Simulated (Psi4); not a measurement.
**One shape, several levels: H2CO (SMILES C=O)**

Aim: a comparison of 6 runs (BHLYP/def2-TZVPP, M06-L/def2-TZVPP, PBE/def2-TZVPP, PBE0/def2-TZVPP, SVWN5/def2-TZVPP, revPBE/def2-TZVPP) of H2CO. 

Program for the calculation: Psi4 1.11.

**What is known from experiment.**

Formaldehyde is a planar molecule in its electronic ground state, X̃ ¹A₁. The ground-state rotational constants from earlier work, based on microwave frequencies and combination differences, are A″ = 281970.572 ± 0.024 MHz, B″ = 38836.0455 ± 0.0013 MHz and C″ = 34002.2034 ± 0.0012 MHz, as quoted in [1]. A fit to the Doppler-limited ultraviolet 2₀¹4₀³ band of the vapour at 293 K and 50 Pa gives 281970.85 ± 0.27, 38836.53 ± 0.27 and 34002.67 ± 0.16 MHz [1]. The two sets differ by less than 0.5 MHz, though for C″ this is about three times the fit uncertainty; the earlier set is the more precise. All these constants include zero-point motion. Those of the equilibrium structure are higher, by roughly 1 % for A and less for B and C.

The near-ultraviolet absorption leads to the Ã ¹A₂ state, which is pyramidal at equilibrium. Laser absorption at 293 K places the origin of the 2₀¹4₀³ band at 30340.08 cm⁻¹ and that of the 2₀²4₀¹ band at 919120592 ± 48 MHz, where the uncertainty is that of the fit only and the absolute accuracy is about 600 MHz [1]. Both upper levels carry quanta of C=O stretching and out-of-plane bending, so neither origin is a vertical or a 0–0 excitation energy. The upper-state constants A′, B′ and C′ are 246402.8 ± 4.0, 33158.0 ± 1.9 and 30268.8 ± 2.3 MHz for the level 2¹4³, and 259111.6 ± 4.3, 32952.3 ± 3.3 and 29764.4 ± 3.9 MHz for 2²4¹ [1]. Data at the high-wavenumber end were excluded from the 2₀¹4₀³ fit because line positions there were strongly perturbed [1].

Dual-comb spectroscopy of the vapour, at a resolution of 50 GHz, identified individual rovibronic transitions at 873.8, 874.6 and 875.4 THz (each ± 0.1 THz) in the 4₀³ band, and at 884.5 ± 0.2, 885.3 ± 0.2 and 886.2 ± 0.1 THz in the 2₀¹4₀¹ band [2]. These are not band maxima.

Photoionization of the gas, made by pyrolysis of paraformaldehyde, gives an appearance energy of 10.88 ± 0.04 eV for H₂CO⁺, from a linear extrapolation at threshold [3]. The source finds it in excellent agreement with the literature ionization energy [3].

The vibrational frequencies come from molecules in cold solids. In an argon matrix at 11 K, formaldehyde from irradiated methanol ice has its C=O stretch at 1742.1 cm⁻¹ and its CH₂ scissoring mode at 1499.1 cm⁻¹ [5]. Formaldehyde ice at 15 K absorbs near 1727 cm⁻¹ and at 1499 and 1253 cm⁻¹ [4]; the last band is probably the CH₂ rock. Formaldehyde formed from OCS and hydrogen atoms on amorphous water ice at 10 K has bands at 1720 and 1500 cm⁻¹ [6]. The C=O stretch is thus 15 to 22 cm⁻¹ lower in the ices than in argon, presumably through stronger intermolecular interactions, while the scissoring mode hardly moves. For the C=O stretch, the argon value is the closest of these to the free molecule. Harmonic frequencies for both modes lie higher than the observed fundamentals, by roughly 30 cm⁻¹, because of anharmonicity.

Sources

[1] "Spectroscopy of formaldehyde in the 30140-30790cm^-1 range" (2008, arXiv:0804.0207)
[2] "Broadband near-ultraviolet dual comb spectroscopy" (2023, arXiv:2312.07038)
[3] "Experimental Characterization of the Isomer-Selective Generation of the Astrochemically Relevant Hydroxymethylene Radical Cation (HCOH•+/DCOH•+)" (2024, doi:10.1021/acs.jpclett.4c02374)
[4] "H-atom addition and abstraction reactions in mixed CO, H2CO and CH3OH ices: an extended view on complex organic molecule formation" (2016, arXiv:1606.01049)
[5] "VIZSLA -- Versatile Ice Zigzag Sublimation Setup for Laboratory Astrochemistry" (2021, arXiv:2107.00445)
[6] "Successive H-atom addition to solid OCS on compact amorphous solid water" (2021, arXiv:2109.02296)

This is context; the session makes no direct comparison.

## (1) The system as given

The species is H2CO (4 atoms), meant as a singlet with charge 0. As SMILES, `C=O`. The C1–H3 distance was set to 1.441 Å, away from the relaxed value.

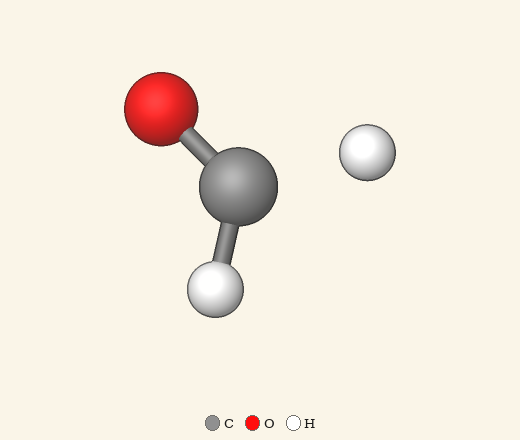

Viewed from a chosen angle; carbon grey, oxygen red, hydrogen white.

## (2) A single-point energy at BHLYP/def2-TZVPP (run 1)

File ch2o.json:

```json
{
  "schema_name": "qcschema_input",
  "schema_version": 1,
  "molecule": {
    "schema_name": "qcschema_molecule",
    "schema_version": 2,
    "symbols": ["C", "O", "H", "H"],
    "geometry": [0.30198768, -0.32271987, 0.44005674, 1.61496939, 0.71020443, 1.96053038, -1.02952279, 1.05767971, -1.4938285, 0.03459144, -2.40085169, 0.43211989],
    "molecular_charge": 0,
    "molecular_multiplicity": 1,
    "fix_symmetry": "c1"
  },
  "driver": "energy",
  "model": {
    "method": "bhhlyp",
    "basis": "def2-TZVPP"
  },
  "keywords": {
    "puream": true,
    "e_convergence": 1e-09,
    "d_convergence": 1e-08,
    "scf_type": "pk",
    "dft_radial_points": 99,
    "dft_spherical_points": 590,
    "scf_properties": ["MAYER_INDICES", "WIBERG_LOWDIN_INDICES", "DIPOLE"]
  }
}
```

Run with:

```sh
psi4 --qcschema ch2o.json -n 1 --memory 1600MB
```

stdout:

```text
[...]
  Running in c1 symmetry.
[...]
  Nuclear repulsion =   30.492683606738275
[...]
  Multiplicity = 1
[...]
  Nalpha       = 8
  Nbeta        = 8
[...]
    Number of basis functions: 90
[...]
   @RKS iter   1:  -114.35121756583804   -5.51362e-01   5.51957e-03 ADIIS/DIIS
[...]
   @RKS iter  10:  -114.44892842913119   -1.24203e-11   6.63625e-09 DIIS
[...]
    Orbital Energies [Eh]
    ---------------------
    Doubly Occupied:
       1A    -19.715861     2A    -10.720086     3A     -1.220288
       4A     -0.712620     5A     -0.567149     6A     -0.532308
       7A     -0.479381     8A     -0.340440
[...]
  @RKS Final Energy:  -114.44892842913119
   => Energetics <=
    Nuclear Repulsion Energy =             30.4926836067382752
    One-Electron Energy =                -215.8585804433248541
    Two-Electron Energy =                  78.4836312906733156
    DFT Exchange-Correlation Energy =      -7.5666628832179139
    Empirical Dispersion Energy =           0.0000000000000000
    VV10 Nonlocal Energy =                  0.0000000000000000
    Total Energy =                       -114.4489284291311861
[...]
 Multipole Moments:
 ------------------------------------------------------------------------------------
     Multipole            Electronic (a.u.)      Nuclear  (a.u.)        Total (a.u.)
 ------------------------------------------------------------------------------------
 L = 1.  Multiply by 2.5417464519 to convert [e a0] to [Debye]
 Dipole X            :          0.9693319           -1.4325391           -0.4632072
 Dipole Y            :          0.3194220           -0.8678181           -0.5483961
 Dipole Z            :          1.1939945           -1.7006765           -0.5066821
 Magnitude           :                                                    0.8786500
[...]
```

The result, in JSON:

```text
{
 "driver": "energy",
 "model": {
  "method": "bhhlyp",
  "basis": "def2-TZVPP"
 },
 "success": true,
 "return_result": -114.44892842913119,
 "properties": {
  "calcinfo_nbasis": 90,
  "calcinfo_nmo": 90,
  "calcinfo_nalpha": 8,
  "calcinfo_nbeta": 8,
  "calcinfo_natom": 4,
  "nuclear_repulsion_energy": 30.492683606738275,
  "return_energy": -114.44892842913119,
  "scf_one_electron_energy": -215.85858044332485,
  "scf_two_electron_energy": 78.48363129067332,
  "scf_xc_energy": -7.566662883217914,
  "scf_dipole_moment": [-0.4632072244946046, -0.5483960540872804, -0.506682052788761],
  "scf_total_energy": -114.44892842913119,
  "scf_iterations": 10
 }
}
```

Run time: 7.8 s. Hardware: 1 thread of AMD EPYC 9B14 (Zen 4), shared host; peak memory 0.88 GiB.

## (3) Energy and forces at M06-L/def2-TZVPP (run 2)

File run.py:

```python
import numpy as np
from ase.calculators.psi4 import Psi4
from ase import Atoms

atoms = Atoms(['C', 'O', 'H', 'H'], positions=[
    [0.159805, -0.170776, 0.232868],
    [0.854605, 0.375824, 1.037468],
    [-0.544800, 0.559700, -0.790500],
    [0.018305, -1.270476, 0.228668],
])
calc = Psi4(atoms=atoms, method='m06-l', basis='def2-TZVPP', memory='1600MB', num_threads=1, charge=0, multiplicity=1, label='ch2o')
calc.psi4.set_options({'puream': True, 'e_convergence': 1e-09, 'd_convergence': 1e-08, 'scf_type': 'pk', 'dft_radial_points': 99, 'dft_spherical_points': 590})
atoms.calc = calc

forces = atoms.get_forces()
print(f'energy: {atoms.get_potential_energy():.6f} eV')
print('forces / eV A^-1')
print(np.round(forces, 5))
```

Run with:

```sh
python run.py
```

ch2o.dat:

```text
[...]
  Running in c1 symmetry.
[...]
  Nuclear repulsion =   30.492683577380063
[...]
  Multiplicity = 1
[...]
  Nalpha       = 8
  Nbeta        = 8
[...]
    Number of basis functions: 90
[...]
   @RKS iter   1:  -114.35573474974865   -3.62696e-01   6.56263e-03 ADIIS/DIIS
[...]
   @RKS iter  11:  -114.50248762615556   -5.75540e-12   7.22930e-09 DIIS
[...]
    Orbital Energies [Eh]
    ---------------------
    Doubly Occupied:
       1A    -19.000089     2A    -10.171330     3A     -1.047186
       4A     -0.582015     5A     -0.442783     6A     -0.411925
       7A     -0.385309     8A     -0.242168
[...]
  @RKS Final Energy:  -114.50248762615556
   => Energetics <=
    Nuclear Repulsion Energy =             30.4926835773800633
    One-Electron Energy =                -215.9140771199556070
    Two-Electron Energy =                  85.5425996065202554
    DFT Exchange-Correlation Energy =     -14.6236936901002750
    Empirical Dispersion Energy =           0.0000000000000000
    VV10 Nonlocal Energy =                  0.0000000000000000
    Total Energy =                       -114.5024876261555562
[...]
 Multipole Moments:
 ------------------------------------------------------------------------------------
     Multipole            Electronic (a.u.)      Nuclear  (a.u.)        Total (a.u.)
 ------------------------------------------------------------------------------------
 L = 1.  Multiply by 2.5417464519 to convert [e a0] to [Debye]
 Dipole X            :          1.0702842           -1.4325391           -0.3622549
 Dipole Y            :          0.3811886           -0.8678181           -0.4866295
 Dipole Z            :          1.3137475           -1.7006766           -0.3869291
 Magnitude           :                                                    0.7195491
[...]
  -Total Gradient:
     Atom            X                  Y                   Z
    ------   -----------------  -----------------  -----------------
       1        0.016750410611    -0.046002014625     0.028941919515
       2        0.015603298809     0.008685174896     0.018652221492
       3       -0.036054008990     0.040235450724    -0.052823878984
       4        0.003699182607    -0.002928353291     0.005229865769
[...]
```

Standard output:

```text
energy: -3115.771392 eV
forces / eV A^-1
[[-0.86134  2.36552 -1.48825]
 [-0.80235 -0.44661 -0.95914]
 [ 1.85397 -2.06899  2.71631]
 [-0.19022  0.15058 -0.26893]]
```

It took 22 s on 1 thread of AMD EPYC 9B14 (Zen 4), shared host; peak memory 0.81 GiB.

Runs 3 to 4 aren't shown in full; the table further down has their settings and results.

## (4) Energy and forces at SVWN5/def2-TZVPP (run 5)

File calc.dat:

```
memory 1.6 GB

molecule system {
  0 1
  C      0.159805    -0.170776     0.232868
  O      0.854605     0.375824     1.037468
  H     -0.544800     0.559700    -0.790500
  H      0.018305    -1.270476     0.228668
  symmetry c1
}

set {
  basis def2-TZVPP
  puream true
  e_convergence 1e-09
  d_convergence 1e-08
  scf_type pk
  dft_radial_points 99
  dft_spherical_points 590
}

result, w = gradient("scf", dft_functional={"name": "SVWN5", "x_functionals": {"LDA_X": {}}, "c_functionals": {"LDA_C_VWN": {}}}, return_wfn=True)
oeprop(w, "DIPOLE", "WIBERG_LOWDIN_INDICES", "MULLIKEN_CHARGES")
```

Run with:

```sh
psi4 calc.dat calc.out -n 1
```

calc.out:

```text
[...]
  Running in c1 symmetry.
[...]
  Nuclear repulsion =   30.492683577380063
[...]
  Multiplicity = 1
[...]
  Nalpha       = 8
  Nbeta        = 8
[...]
    Number of basis functions: 90
[...]
   @RKS iter   1:  -113.41999684888636   -2.33718e-01   7.32763e-03 DIIS/ADIIS
[...]
   @RKS iter  11:  -113.61269201935652   -1.69109e-12   1.76034e-09 DIIS
[...]
  @RKS Final Energy:  -113.61269201935652
   => Energetics <=
    Nuclear Repulsion Energy =             30.4926835773800633
    One-Electron Energy =                -215.7580835190781841
    Two-Electron Energy =                  85.3029288008971918
    DFT Exchange-Correlation Energy =     -13.6502208785555865
    Empirical Dispersion Energy =           0.0000000000000000
    VV10 Nonlocal Energy =                  0.0000000000000000
    Total Energy =                       -113.6126920193565155
[...]
  -Total Gradient:
     Atom            X                  Y                   Z
    ------   -----------------  -----------------  -----------------
       1        0.018198319090    -0.045462587705     0.030716615623
       2        0.011436404172     0.005823145629     0.013759379755
       3       -0.033142574813     0.035968302051    -0.048393798179
       4        0.003508020181     0.003670564930     0.003918112987
[...]
 Multipole Moments:
 ------------------------------------------------------------------------------------
     Multipole            Electronic (a.u.)      Nuclear  (a.u.)        Total (a.u.)
 ------------------------------------------------------------------------------------
 L = 1.  Multiply by 2.5417464519 to convert [e a0] to [Debye]
 Dipole X            :          1.0528614           -1.4325391           -0.3796777
 Dipole Y            :          0.3655444           -0.8678181           -0.5022737
 Dipole Z            :          1.2938873           -1.7006766           -0.4067893
 Magnitude           :                                                    0.7496076
[...]
  Mulliken Charges: (a.u.)
   Center  Symbol    Alpha    Beta     Spin     Total
       1     C     3.00941  3.00941  0.00000 -0.01881
       2     O     4.06756  4.06756  0.00000 -0.13512
       3     H     0.49328  0.49328  0.00000  0.01345
       4     H     0.42976  0.42976  0.00000  0.14048
   Total alpha =  8.00000, Total beta =  8.00000, Total charge = -0.00000
  Wiberg Bond Indices using Orthogonal Lowdin Orbitals:
[...]
```

Wall time 8.7 s (1 thread of AMD EPYC 9B14 (Zen 4), shared host); peak memory 0.48 GiB.

## (5) The energy at revPBE/def2-TZVPP (run 6)

File ch2o.py:

```python
import psi4

psi4.set_memory('1600 MB')
psi4.set_num_threads(1)
psi4.set_output_file('output.dat', False)

m = psi4.geometry("""
C
O 1 1.195366
H 1 1.4413 2 122.02728
H 1 1.108774 2 122.0224 3 -179.9963
symmetry c1
""")

psi4.set_options({
    'reference': 'rks',
    'puream': True,
    'e_convergence': 1e-09,
    'd_convergence': 1e-08,
    'scf_type': 'pk',
    'dft_radial_points': 99,
    'dft_spherical_points': 590,
})

e_tot, wfn = psi4.energy("revpbe/def2-TZVPP", molecule=m, return_wfn=True)
print('E =', round(e_tot, 9))
```

Run with:

```sh
python ch2o.py
```

output.dat:

```text
[...]
  Running in c1 symmetry.
[...]
  Nuclear repulsion =   30.492682790318529
[...]
  Multiplicity = 1
[...]
  Nalpha       = 8
  Nbeta        = 8
[...]
    Number of basis functions: 90
[...]
   @RKS iter   1:  -114.31967755353242   -2.77559e-01   7.00249e-03 ADIIS/DIIS
[...]
   @RKS iter  11:  -114.49202845989491   -5.54223e-13   1.38396e-09 DIIS
[...]
    Orbital Energies [Eh]
    ---------------------
    Doubly Occupied:
       1A    -18.797319     2A    -10.014268     3A     -0.994836
       4A     -0.558261     5A     -0.429013     6A     -0.399183
       7A     -0.378615     8A     -0.233130
[...]
  @RKS Final Energy:  -114.49202845989491
   => Energetics <=
    Nuclear Repulsion Energy =             30.4926827903185291
    One-Electron Energy =                -215.8306162874326901
    Two-Electron Energy =                  85.4377832824360013
    DFT Exchange-Correlation Energy =     -14.5918782452167530
    Empirical Dispersion Energy =           0.0000000000000000
    VV10 Nonlocal Energy =                  0.0000000000000000
    Total Energy =                       -114.4920284598949110
[...]
 Multipole Moments:
 ------------------------------------------------------------------------------------
     Multipole            Electronic (a.u.)      Nuclear  (a.u.)        Total (a.u.)
 ------------------------------------------------------------------------------------
 L = 1.  Multiply by 2.5417464519 to convert [e a0] to [Debye]
 Dipole X            :          0.0000395           -0.0000531           -0.0000136
 Dipole Y            :         -0.4617330            0.2464459           -0.2152871
 Dipole Z            :          1.7046205           -2.3742034           -0.6695829
 Magnitude           :                                                    0.7033419
[...]
```

The script printed:

```text
E = -114.49202846
```

Wall time 8.4 s (1 thread of AMD EPYC 9B14 (Zen 4), shared host); peak memory 0.88 GiB.

## (6) All runs side by side

| run | level | task | energy (Eh) | dipole moment (D) | HOMO energy (eV) | LUMO energy (eV) | wall time |
| --- | --- | --- | --- | --- | --- | --- | --- |
| 1 | BHLYP/def2-TZVPP | energy | -114.448928 | 2.23 | -9.26 | -0.08 | 7.8 s |
| 2 | M06-L/def2-TZVPP | gradient | -114.502488 | 1.83 | -6.59 | -2.17 | 22 s |
| 3 | PBE/def2-TZVPP | energy | -114.391425 | 1.82 | -6.37 | -2.62 | 8.7 s |
| 4 | PBE0/def2-TZVPP | gradient | -114.385840 | 2.02 | -7.82 | -1.35 | 11 s |
| 5 | SVWN5/def2-TZVPP | gradient | -113.612692 | 1.91 | -6.43 | -2.87 | 8.7 s |
| 6 | revPBE/def2-TZVPP | energy | -114.492028 | 1.79 | -6.34 | -2.53 | 8.4 s |

## (7) What came out

| quantity | value |
| --- | --- |
| run 6: total energy | -114.49203 Eh |
| run 6: dipole moment | 1.79 D |
| run 6: HOMO energy | -6.34 eV |
| run 6: LUMO energy | -2.53 eV |
| run 6: HOMO–LUMO gap | 3.81 eV |

**Reading.** The dipole moment (its size) runs from 1.79 D (revPBE/def2-TZVPP) to 2.23 D (BHLYP/def2-TZVPP). The HOMO–LUMO gap runs from 3.57 eV (SVWN5/def2-TZVPP) to 9.19 eV (BHLYP/def2-TZVPP). Totals of different functionals can't be ranked against each other. All runs together took 66 s, the longest 22 s.
